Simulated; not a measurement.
**Single-point calculation of H$_{2}$Te**

H$_{2}$Te, computed with RKS PBE-D4/def2-TZVPPD.

The input adds 2 ghost centres (basis functions without nuclei or electrons, not drawn) at the places of a partner molecule, so the energy is that in the basis of the pair. The geometry: rigid move from PBE0-D4/def2-TZVP.

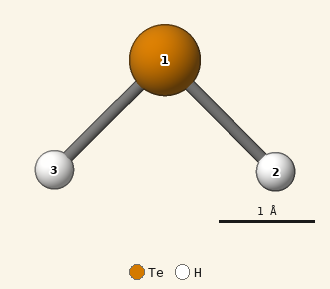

*The structure as given in the input (ball-and-stick view, seen on its broad side; atoms are numbered from 1 in the order of the input).*

Bond lengths as drawn: H–Te 1.66 Å.

### The input
```yaml
crystal:
  periodic: [false, false, false]
  atoms:
    - {symbol: Te, position_ang: [0.812761, 0.277588, 4.473617]}
    - {symbol: H, position_ang: [0.311738, -1.276088, 4.749758]}
    - {symbol: H, position_ang: [-0.709450, 0.838816, 4.803893]}
basis:
  gaussian:
    orbitals: "def2-TZVPPD.json"
    ghost_atoms:
      - {symbol: Cl, position_ang: [-0.284238, -0.047334, -3.501745]}
      - {symbol: Cl, position_ang: [0.136600, 0.104137, -1.487891]}
hamiltonian: {xc: pbe, dispersion: d4}
```

Machine: 4 threads of Intel Xeon, 31 GiB of memory available, shared host.

Launched with:
```bash
dft run in.yaml --threads 4 --pin off --events-out ev --progress --plain --max-ram 9574MiB
```

### The program's output
```
Functional definition: PBE
  name "PBE"
  cite "Perdew, Burke & Ernzerhof, Phys. Rev. Lett. 77, 3865 (1996) doi:10.1103/PhysRevLett.77.3865"
  parent pbe
  parameter kappa = 0.804
  parameter beta = 0.06672455060314922
  exchange = pbe_x(kappa = kappa, mu = beta*pi^2/3)
  correlation = pbe_c(beta = beta)
1213 factors; their error is unknown
mean field evaluation 1: about -7324.8673 eV, gradient 1.1e1 eV
mean field evaluation 2: about -7324.8150 eV, gradient 1.4e1 eV
mean field evaluation 4: about -7325.2898 eV, gradient 8.0e-1 eV
mean field evaluation 8: about -7325.2857 eV, gradient 1.3e-2 eV
mean field -7325.28565809 eV, -269.1992826778 hartree, gradient 5.7e-5 eV, S^2 0.000000; 0 other end points of the search recorded, 0 dependent functions left out
reference -7325.28570690 eV, -269.1992844716 hartree; 13, 13 occupied and 182, 182 virtual orbitals, 1213 factors
Total energy: -7325.30964619 eV, -269.2001642242 hartree
```

### Summary

- outcome: converged
- total energy: −7325.3096 eV
- mean-field energy: −7325.2857 eV
- dispersion energy: −0.0239 eV
- SCF solution under orbital rotations: stable
- wall time: 0.55 s (CPU time 1.8 s)
- peak memory: 0.41 GiB
